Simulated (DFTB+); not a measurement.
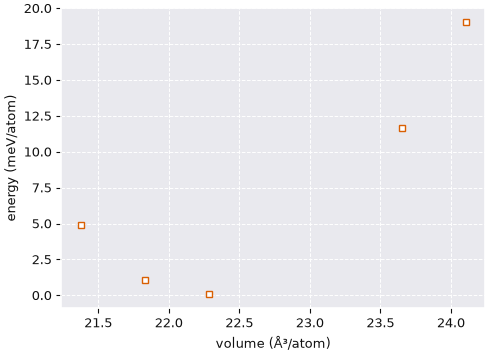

The picture above shows the energy against volume for MgS, space group F-43m (No. 216).

Cell as given: a = 4.007 Å, b = 4.007 Å, c = 4.007 Å, α = 60.00°, β = 60.00°, γ = 60.00°; 2 atoms.

Computed with DFTB+ 25.1: tight-binding or semiempirical theory, no spin polarisation; energies at scaled volumes of the given cell, shape and fractions fixed, counted from the fit's minimum, third-order Birch-Murnaghan fit. Level: GFN2-xTB.

- k mesh: 3×3×3
- occupations: Fermi–Dirac
- smearing width: 0.05 eV
- potentials: the method's own minimal valence basis
- program settings: supercell 2,2,2, atoms in supercell 16

The points at volume 22.74 Å³/atom and 23.20 Å³/atom are left out of the plot. What values does the calculation give there?

```json
{"volume (Å³/atom)": "22.74", "energy (meV/atom)": "1.61"}
{"volume (Å³/atom)": "23.20", "energy (meV/atom)": "5.57"}
```

Keep in mind: older periodic electrostatics; periodic multipoles.

Run times: 8 timed runs behind this took 26 s to 3.3 min of wall time each (median 28 s), on one thread of Intel Xeon Platinum 8375C (Ice Lake). Launch command: `dftb+ > dftb.out`. The hosts were shared with other jobs.
